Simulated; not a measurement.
# YbBi₂ClO₄: crystal structure

YbBi₂ClO₄ in the tetragonal space group P4/mmm, a = 3.787 Å and c = 8.692 Å. This is the relaxed structure, by LDA.

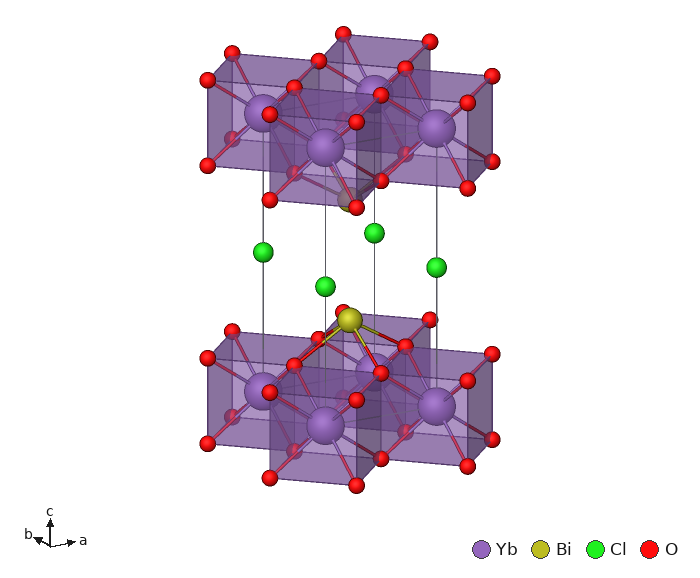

The Yb atoms sit inside the shaded polyhedra. The frame is the conventional cell. Atoms beyond the cell are drawn where they complete the neighbours of those inside.

Around each Yb lie eight O, at the corners of a regular cube, 2.32 Å away. Around each Bi lie four O, 2.20 Å away. The YbO₈ cubes share edges with one another. Each O is bound to two Bi and two Yb.

The conventional cell holds 1 formula unit in 124.6 Å³, which makes a density of 9.20 g/cm³.

Run time: 81 s on 8 threads of Intel Xeon at 2.70GHz, shared host (cell relaxation, LDA, spin-polarised, YbBi2ClO4, 8 atoms, k-mesh 6×6×4, cutoff 420 eV).
